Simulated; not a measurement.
Single-point calculation of MoTe$_{2}$

The run: single-point calculation of MoTe$_{2}$ (P-3m1, 12 atoms in the cell). Method and program: DFT, r2SCAN, plane waves, PAW, no spin polarisation.

The structure derives from a Materials Project entry.

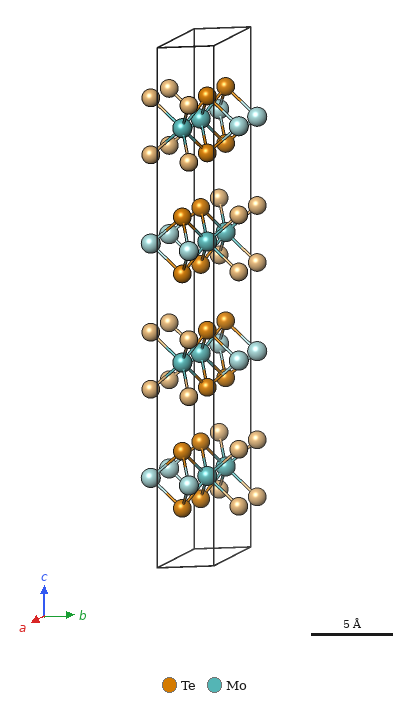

Figure 1. The input geometry (ball-and-stick view of the 2 × 1 repeat of the cell, with the vacuum cut short, seen slightly off an axis; neighbours outside the cell are drawn fainter). Near neighbours in the crystal (not all of them lie inside the picture): Te has 3 Mo at 2.73 Å; Mo has 6 Te at 2.73 Å.

## Input file
```yaml
crystal:
  lattice:
    - [3.5632041389, 0.0, 0.0]
    - [-1.7816020694, 3.0858253031, 0.0]
    - [0.0, 0.0, 39.047672142]
  atoms:
    - { symbol: Te, position: [0.3333333333, 0.6666666667, 0.8599906011] }
    - { symbol: Te, position: [0.3333333333, 0.6666666667, 0.2367931872] }
    - { symbol: Te, position: [0.6666666667, 0.3333333333, 0.671575975] }
    - { symbol: Te, position: [0.6666666667, 0.3333333333, 0.0483510399] }
    - { symbol: Te, position: [0.6666666667, 0.3333333333, 0.7632068128] }
    - { symbol: Te, position: [0.6666666667, 0.3333333333, 0.1400093989] }
    - { symbol: Te, position: [0.3333333333, 0.6666666667, 0.9516489601] }
    - { symbol: Te, position: [0.3333333333, 0.6666666667, 0.328424025] }
    - { symbol: Mo, position: [0.3333333333, 0.6666666667, 0.717362112] }
    - { symbol: Mo, position: [0.3333333333, 0.6666666667, 0.0941815153] }
    - { symbol: Mo, position: [0.6666666667, 0.3333333333, 0.9058184847] }
    - { symbol: Mo, position: [0.6666666667, 0.3333333333, 0.282637888] }
basis:
  ecutwfc: 500
kpoints:
  mp_grid: { grid: [12, 12, 1] }
hamiltonian:
  xc: r2scan
scf:
  occupations: { method: gaussian, width: 0.02 }
  lower_state_search: light
output:
  forces: true
  eigenvalues: true
  stress: true
```

Hardware: 1 thread of Intel Xeon (Granite Rapids), 192 GiB of memory available, shared host.

Run as:
```bash
dft run input.yaml --threads 1 --pin off --max-ram 3072MiB --backend cpu --events-out ev --progress --plain --runs-dir out
```

## Output
```
Engine: dft, x86_64-unknown-linux-gnu
Pseudopotentials: kind: paw
Pseudopotential: Te, paw, valence charge 16, recommended cutoff 500 eV (meta_gga), Te.paw
Pseudopotential: Mo, paw, valence charge 14, recommended cutoff 500 eV (meta_gga), Mo.paw
Functional definition: r2SCAN
  parameter k0 = 0.174
  parameter k1 = 0.065
  parameter a1 = 4.9479
  exchange = r2scan_x(k0 = k0, k1 = k1, a1 = a1)
  correlation = r2scan_c
Crystal: 12 atoms, lattice volume = 429.346 Å³
Basis set: ecut = 500 eV, 11063 PW (Γ), exchange–correlation on 108×108×1152 points (64 copies of the dense FFT grid, shifted against one another)
Bands: 111, of which v1, the nominal top of the filled ones, is band 92 counted from 1 (91 counted from 0)
Symmetry: 12 space group operations
Space group: P-3m1 (ITA 164), of the structure as read, at distance tolerance 7.5e-5 Å
k-points: 19 of 144
Non-local potential: Te, projectors of the file, l = 0: 2, l = 1: 2, l = 2: 2, l = 3: 2
Non-local potential: Mo, projectors of the file, l = 0: 3, l = 1: 2, l = 2: 2, l = 3: 1
PAW form: soft (Blöchl's): semilocal exchange-correlation on the pseudo side does not see the compensation charge
PAW frozen core: Te, regenerated for the run's functional (the file was generated under x = pbe(κ = 0.804, μ = 0.2195149727645171), c = pbe(β = 0.06672455060314922))
PAW frozen core: Mo, regenerated for the run's functional (the file was generated under x = pbe(κ = 0.804, μ = 0.2195149727645171), c = pbe(β = 0.06672455060314922))
PAW one-centre angular grid: Te, 590 points (default); XC on 160 Gauss nodes
PAW one-centre angular grid: Mo, 590 points (default); XC on 160 Gauss nodes
Initial density: superposition of atomic densities (neutral atoms: chi_scale 0, normalization atom), corrected by the library's trained network
Initial wavefunctions: pseudopotential atomic-orbital guess
Functional: x = r2scan, c = r2scan; τ floored in thin density (d = 2e-4 eV/Å³)
SCF iter   1: F=—  HF=-75832.434486 eV  |F-HF|=—  |Δ(HF+E_count)|=         —  Δρ=6.76e-3  dr2=3.95e-1  dr2_τ=7.69e-2  ethr=1.77e-3  ⟨swp⟩=7.9  Hψ=8353  notcnv=0  defer=9
preconditioner: auto → Resta (q_TF=auto, 2.369 Å⁻¹)  ε∞=5.1  [insulator: Δε(μ)=1.001 eV  Ē_g=7.551 eV  σ=0.020 eV  W_gap=1.00  n_scr=118 (ndim 8)  ℏωp=15.2 eV  f_vac=0.275  D(μ)=0.00/eV (n_scr^D=0)  ε∞_Penn≈5.1  vacuum switching on, ρ_ref=4.1e-3 e/Å³]
SCF iter   2: F=—  HF=-75832.542177 eV  |F-HF|=—  |Δ(HF+E_count)|=   1.08e-1  Δρ=4.18e-3  dr2=1.29e-1  dr2_τ=2.37e-2  ethr=2.15e-4  ⟨swp⟩=2.9  Hψ=3369  notcnv=0  defer=221
SCF iter   3: F=—  HF=-75832.537257 eV  |F-HF|=—  |Δ(HF+E_count)|=   4.92e-3  Δρ=2.32e-3  dr2=9.54e-3  dr2_τ=7.14e-4  ethr=7.02e-5  ⟨swp⟩=2.5  Hψ=2548  notcnv=0  defer=126
automatic band count: iteration 3 solves 106 bands in place of 111: the levels show a gap, and the empty bands left out lie too high to hold charge; the band table lists the bands solved (type scf.n_extra_bands for more)
SCF iter   4: F=—  HF=-75832.549417 eV  |F-HF|=—  |Δ(HF+E_count)|=   1.22e-2  Δρ=6.39e-4  dr2=6.81e-3  dr2_τ=2.46e-4  ethr=5.19e-6  ⟨swp⟩=3.1  Hψ=3254  notcnv=0  defer=126
SCF iter   5: F=—  HF=-75832.549122 eV  |F-HF|=—  |Δ(HF+E_count)|=   2.96e-4  Δρ=1.95e-4  dr2=2.85e-4  dr2_τ=1.05e-5  ethr=3.70e-6  ⟨swp⟩=2.0  Hψ=2354  notcnv=0  defer=126
SCF iter   6: F=—  HF=-75832.549163 eV  |F-HF|=—  |Δ(HF+E_count)|=   4.18e-5  Δρ=5.49e-5  dr2=1.91e-5  dr2_τ=1.13e-6  ethr=1.55e-7  ⟨swp⟩=2.1  Hψ=2640  notcnv=0  defer=126
SCF iter   7: F=—  HF=-75832.549433 eV  |F-HF|=—  |Δ(HF+E_count)|=   2.70e-4  Δρ=1.59e-5  dr2=2.48e-6  dr2_τ=8.42e-8  ethr=1.04e-8  ⟨swp⟩=2.0  Hψ=2760  notcnv=0  defer=126
SCF iter   8: F=—  HF=-75832.549435 eV  |F-HF|=—  |Δ(HF+E_count)|=   1.42e-6  Δρ=1.22e-5  dr2=2.27e-6  dr2_τ=1.15e-7  ethr=1.35e-9  ⟨swp⟩=2.4  Hψ=2622  notcnv=0  defer=126
SCF iter   9: F=—  HF=-75832.549435 eV  |F-HF|=—  |Δ(HF+E_count)|=   2.99e-8  Δρ=3.43e-6  dr2=1.40e-7  dr2_τ=9.49e-9  ethr=1.24e-9  ⟨swp⟩=2.0  Hψ=2366  notcnv=0  defer=126
SCF iter  10: F=-75832.549435 eV  HF=-75832.549435 eV  |F-HF|=2.77e-8  |Δ(HF+E_count)|=   8.19e-8  Δρ=2.18e-6  dr2=7.51e-8  dr2_τ=2.94e-9  ethr=5.43e-11  ⟨swp⟩=11.6  Hψ=8131  notcnv=0
SCF 1 converged in 10 iterations: F = -75832.549435 eV  dr2 = 7.51e-8
  greatest PAW one-centre occupation: 0.997 electrons in one spin orbital (limit 2), on the Te atom at site 5 (counted from 0), in its partial waves of l = 2
```

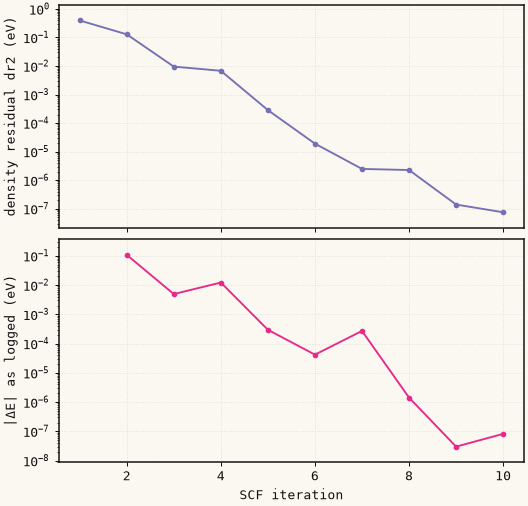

Figure 2. Convergence of the self-consistent field: density residual dr2 and size of the energy change against the SCF iteration. The residual falls at every step.

```
SCF converged after 10 iterations
Free energy (F): -75832.549435 eV
Harris-Foulkes:  -75832.549435 eV  (|F-HF|=2.77e-8)
Internal energy: -75832.549435 eV  (E = F + TS)
E sigma→0 (E₀):  -75832.549435 eV
Fermi energy:    7.565836 eV
--- Per-component energies (eV) ---
  E_band       = -3394.221628
  E_kinetic    = 3207.393343
  E_local      = -137017.855642  (includes V_loc(G=0)·N_el)
  E_nonlocal   = -1907.317894
  E_hartree    = 68917.358981
  E_xc         = -1635.468191
  E_vxc        = -1917.794995  (∫ρ·V_xc dr)
  E_paw        = -50364.706107  (= ΣΔE_a)
  E_vpaw       = -3715.609923  (= ΣTr[D̂ρ^β])
  E_aug_tail   = -0.000318  (compensation charges beyond the density's cutoff)
  E_vtau       = 122.303086  (kinetic-family band-sum trace: ∫τ·v_τ [+ j·A + Jᵃ·Aᵃ] dr)
  E_ewald      = 42966.652364
  E_core_change = 1.394029  (= ΣΔE_core)
  E_smearing   = -0.000000  (= −TS)
  E_closure    = 0.000000  (closes the sum)
  Σ components = -75832.549435   (vs F -75832.549435, Δ=0.00e0)
--- Forces (eV/Å), atoms counted from 1 ---
  atom   1  Te    -0.00000000     0.00000000    -0.00231319
  atom   2  Te    -0.00000000     0.00000000     0.00041093
  atom   3  Te     0.00000000    -0.00000000    -0.00177197
  atom   4  Te     0.00000000    -0.00000000    -0.00032308
  atom   5  Te     0.00000000    -0.00000000    -0.00041093
  atom   6  Te     0.00000000    -0.00000000     0.00231319
  atom   7  Te    -0.00000000     0.00000000     0.00032308
  atom   8  Te    -0.00000000     0.00000000     0.00177197
  atom   9  Mo    -0.00000000     0.00000000     0.00093537
  atom  10  Mo    -0.00000000     0.00000000    -0.00072669
  atom  11  Mo     0.00000000    -0.00000000     0.00072669
  atom  12  Mo     0.00000000    -0.00000000    -0.00093537
  max |Σ_I F_I| component: 6.94e-18 eV/Å
--- Stress (GPa, compression-positive) ---
       -0.000370       0.000000      -0.000000
        0.000000      -0.000370       0.000000
        0.000000       0.000000       0.018676
  P = ⅓ Tr σ = 0.0060 GPa (0.060 kbar)
--- Band table (eV; the first three rows and the last of 19) ---
  k-point 0: bands = ["-55.6763", "-55.6763", "-55.6743", "-55.6743", "-30.4373", "-30.4373", "-30.4372", "-30.4372", "-30.4330", "-30.4330", "-30.4330", "-30.4330", "-30.4187", "-30.4187", "-30.4186", "-30.4186", "-30.4143", "-30.4143", "-30.4143", "-30.4143", "-30.3629", "-30.3629", "-30.3626", "-30.3626", "-30.3575", "-30.3575", "-30.3575", "-30.3575", "-30.3490", "-30.3490", "-30.3488", "-30.3488", "-30.3429", "-30.3429", "-30.3429", "-30.3429", "-30.3341", "-30.3338", "-30.3283", "-30.3283", "-30.3233", "-30.3229", "-30.3160", "-30.3160", "-29.0778", "-29.0778", "-29.0758", "-29.0758", "-28.9586", "-28.9586", "-28.9586", "-28.9586", "-28.9565", "-28.9565", "-28.9565", "-28.9565", "-6.1806", "-6.1417", "-6.0931", "-6.0532", "-5.1702", "-5.0987", "-5.0192", "-4.9600", "1.4444", "1.6379", "1.8965", "2.1273", "4.5265", "4.9363", "5.1568", "5.1568", "5.1595", "5.1595", "5.1622", "5.1622", "5.1635", "5.1635", "5.4580", "5.9671", "5.9671", "5.9723", "5.9723", "5.9778", "5.9778", "5.9813", "5.9813", "5.9865", "6.3790", "6.7206", "6.9146", "7.0149", "10.1009", "10.1009", "10.1182", "10.1182", "10.1401", "10.1401", "10.1555", "10.1555", "10.3906", "10.3906", "10.4289", "10.4289", "10.4666", "10.4666"]
  k-point 1: bands = ["-55.6757", "-55.6757", "-55.6737", "-55.6737", "-30.4362", "-30.4361", "-30.4357", "-30.4356", "-30.4319", "-30.4319", "-30.4314", "-30.4314", "-30.4203", "-30.4203", "-30.4173", "-30.4173", "-30.4160", "-30.4160", "-30.4130", "-30.4130", "-30.3635", "-30.3633", "-30.3632", "-30.3630", "-30.3582", "-30.3582", "-30.3579", "-30.3579", "-30.3514", "-30.3512", "-30.3491", "-30.3489", "-30.3452", "-30.3452", "-30.3430", "-30.3430", "-30.3335", "-30.3332", "-30.3278", "-30.3278", "-30.3225", "-30.3222", "-30.3152", "-30.3152", "-29.0722", "-29.0722", "-29.0701", "-29.0701", "-28.9680", "-28.9680", "-28.9659", "-28.9659", "-28.9602", "-28.9602", "-28.9580", "-28.9580", "-6.0822", "-6.0435", "-5.9951", "-5.9554", "-5.1012", "-5.0309", "-4.9529", "-4.8950", "1.5508", "1.7424", "1.9994", "2.2299", "4.4313", "4.7874", "4.9414", "4.9451", "4.9501", "4.9523", "5.1905", "5.2344", "5.2380", "5.2416", "5.2437", "5.4488", "5.8332", "5.8394", "5.8461", "5.8504", "5.9838", "6.0091", "6.0876", "6.3121", "6.4062", "6.7662", "6.8857", "6.9474", "9.7723", "9.7799", "9.7929", "9.8047", "9.9372", "9.9556", "9.9753", "9.9854", "10.1533", "10.1597", "10.1648", "10.2384", "10.2385", "10.2745"]
  k-point 2: bands = ["-55.6741", "-55.6741", "-55.6722", "-55.6722", "-30.4331", "-30.4330", "-30.4315", "-30.4314", "-30.4288", "-30.4288", "-30.4271", "-30.4271", "-30.4253", "-30.4253", "-30.4209", "-30.4209", "-30.4136", "-30.4136", "-30.4093", "-30.4093", "-30.3654", "-30.3652", "-30.3640", "-30.3639", "-30.3601", "-30.3601", "-30.3590", "-30.3590", "-30.3571", "-30.3570", "-30.3508", "-30.3508", "-30.3495", "-30.3493", "-30.3434", "-30.3434", "-30.3320", "-30.3318", "-30.3262", "-30.3262", "-30.3204", "-30.3201", "-30.3131", "-30.3131", "-29.0569", "-29.0568", "-29.0547", "-29.0547", "-28.9937", "-28.9937", "-28.9915", "-28.9915", "-28.9644", "-28.9644", "-28.9622", "-28.9622", "-5.7963", "-5.7584", "-5.7109", "-5.6719", "-4.9008", "-4.8343", "-4.7612", "-4.7072", "1.8467", "2.0309", "2.2804", "2.5075", "4.1663", "4.3432", "4.3586", "4.3784", "4.3854", "4.4584", "4.6820", "4.8204", "5.4533", "5.4586", "5.4649", "5.4701", "5.5057", "5.5149", "5.5238", "5.5293", "5.8603", "5.9436", "6.0987", "6.3279", "6.3697", "6.6428", "6.6698", "6.6822", "9.0512", "9.1093", "9.1840", "9.2560", "9.3052", "9.3746", "9.4347", "9.4848", "9.6692", "9.7120", "9.7652", "9.8075", "10.3554", "10.4061"]
  k-point 18: bands = ["-55.6666", "-55.6666", "-55.6646", "-55.6646", "-30.4480", "-30.4480", "-30.4436", "-30.4436", "-30.4196", "-30.4194", "-30.4149", "-30.4149", "-30.4071", "-30.4071", "-30.4064", "-30.4063", "-30.4028", "-30.4028", "-30.4020", "-30.4020", "-30.3859", "-30.3857", "-30.3809", "-30.3809", "-30.3688", "-30.3688", "-30.3638", "-30.3638", "-30.3547", "-30.3547", "-30.3546", "-30.3543", "-30.3487", "-30.3487", "-30.3486", "-30.3486", "-30.3289", "-30.3289", "-30.3231", "-30.3231", "-30.3107", "-30.3107", "-30.3038", "-30.3038", "-29.0778", "-29.0778", "-29.0758", "-29.0758", "-29.0222", "-29.0222", "-29.0199", "-29.0199", "-28.9859", "-28.9859", "-28.9836", "-28.9836", "-3.7899", "-3.7899", "-3.7844", "-3.7844", "-3.5110", "-3.5110", "-3.5044", "-3.5044", "2.2534", "2.2842", "2.3222", "2.3526", "2.4075", "2.4075", "2.4225", "2.4225", "2.9835", "3.0316", "3.0835", "3.1206", "3.6656", "3.6656", "3.7899", "3.7899", "3.9479", "3.9479", "4.0763", "4.0763", "5.1351", "5.1351", "5.1649", "5.1649", "6.9271", "6.9591", "6.9984", "7.0290", "8.1029", "8.1029", "8.1054", "8.1054", "8.7667", "8.9319", "9.1354", "9.3008", "9.5823", "9.5823", "9.6114", "9.6114", "11.0921", "11.0921"]
```

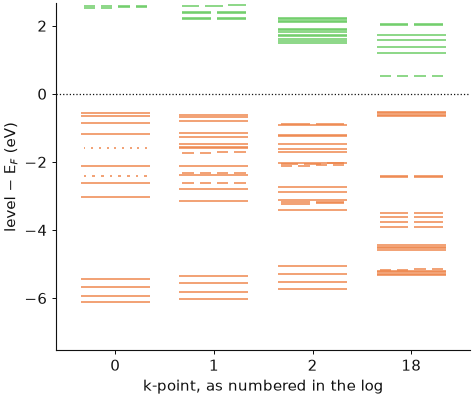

Figure 3. Kohn–Sham levels near the Fermi level (dotted) at the few k-points that the log prints; levels within 0.02 eV of each other stand side by side. Among these points the highest filled and lowest empty levels are 1.07 eV apart, which is the gap on the mesh.

## Key numbers

| quantity | value |
| --- | --- |
| outcome | converged |
| space group (tolerance 0.01 Å) | P-3m1 (164) |
| electrons treated | 184 |
| free energy | −75832.5494 eV |
| Fermi energy | 7.566 eV |
| gap on the k-point mesh | 1.07 eV |
| pressure | 0.01 GPa |
| largest force (length of the vector) | 0.002 eV/Å |
| wall time | 58 s |
| peak memory | 1.9 GiB |

## Notes

Settings chosen away from the usual ones: scf.lower_state_search set to light.
